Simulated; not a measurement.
**BP (F-43m): birefringence under uniaxial strain**

Cubic BP (F-43m) is strained along the cube axis z = [001] with x and y held fixed, and the static electronic response is computed along x and z.

Cell: a, b, c = 3.209, 3.209, 3.209 Å (primitive vectors), 2 atoms.

Method: PBE, independent particles, k-mesh 8×8×8 with interpolation inside its cells, Gaussian parameter 0.1 eV.

Launch of the response step: `dft run input.yaml --threads 4 --pin off --max-ram 8192MiB --backend cpu --events-out ev --progress --plain --runs-dir out`. The series took 47 s in all, on 4 threads of AMD EPYC (Zen 3), on a shared host.

| strain along z (%) | ε∞ along x | ε∞ along z | ε_z − ε_x |
| --- | --- | --- | --- |
| -2.0 | 9.5962 | 9.2811 | -0.3151 |
| -1.0 | 9.5419 | 9.3830 | -0.1590 |
| +0.0 | 9.4924 | 9.4924 | +0.0000 |
| +1.0 | 9.4475 | 9.6094 | +0.1619 |
| +2.0 | 9.4069 | 9.7338 | +0.3269 |
| +3.0 | ? | ? | ? |

To first order the splitting is linear in the strain, ε_z − ε_x = −ε² (p₁₁ − p₁₂) · strain.

Working, on the rows shown:

| x = strain | y = ε_z − ε_x |
| --- | --- |
| -0.02 | -0.3151 |
| -0.01 | -0.159 |
| 0 | 0 |
| 0.01 | 0.1619 |
| 0.02 | 0.3269 |

Means: x̄ = 0, ȳ = 0.00294. Σ(x − x̄)(y − ȳ) = 0.01605, Σ(x − x̄)² = 0.001. Slope = 0.01605 / 0.001 = 16.05; intercept = ȳ − slope · x̄ = 0.00294. The line misses the rows shown by at most 0.003.

Predict the last column of the withheld row from the fit.

At x = 0.03 the line gives y = 0.48441. The run gave +0.4950, so the extrapolation is off by 0.011, 1.3 % of the range in the table.

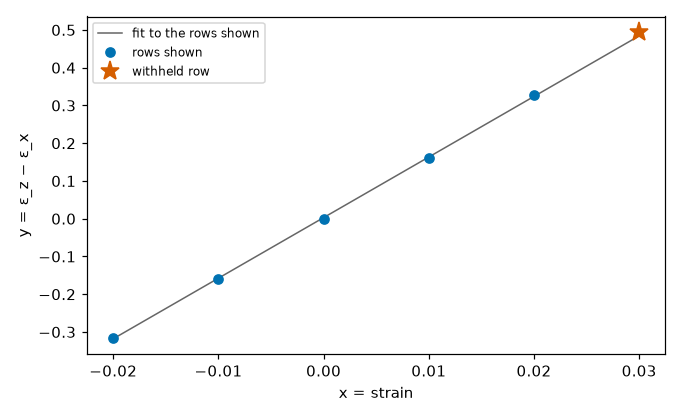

Between the rows on either side of x = 0 the slope is (0.1619 − -0.159) / (0.01 − (-0.01)) = 16.04. So p₁₁ − p₁₂ = −16.04 / 9.49² = -0.178, and 1 % of strain gives n_z − n_x = +0.0260. These are long-wavelength values at fixed fractional positions; over small gaps they hang strongly on the gap. Excitons are left out and so are local fields; PBE gaps are as a rule too small.
